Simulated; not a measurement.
# Which axis? Three views of SnS₂

SnS₂, tetragonal, space group I4̄2d (No. 122), with a = 5.778 Å and c = 9.964 Å. Cell and atoms were relaxed with PBEsol.

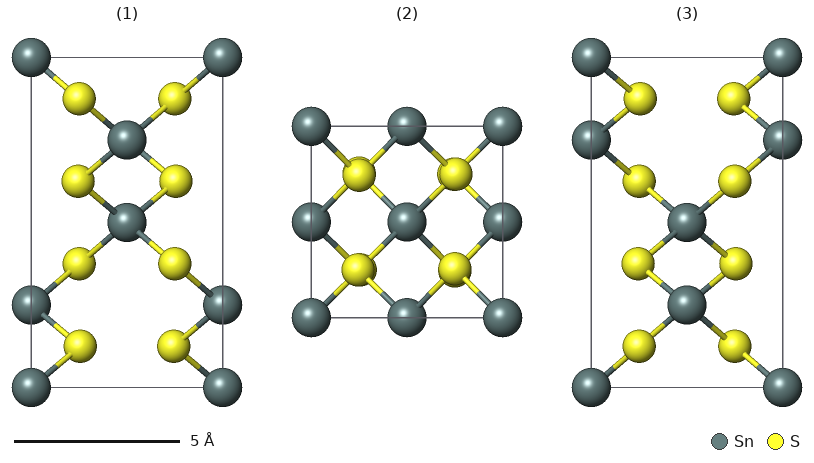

## Read from the plot

1. Which panel looks down c?

## Answers

1. Panel (2). Down c the outline of a tetragonal cell is a square, 5.78 Å on a side. The other two show rectangles of 5.78 by 9.96 Å.

Atoms that lie behind one another merge in such a view: the 21 balls drawn show at 16 places down a, 16 places down b and 13 places down c.

This is not the usual form of SnS₂, which has the space group P3̄m1.

Run time: 4.4 s on 8 threads of Intel Xeon at 2.60GHz (Ice Lake), shared host (cell relaxation, PBEsol, SnS2, 6 atoms, k-mesh 6×6×6, cutoff 420 eV).
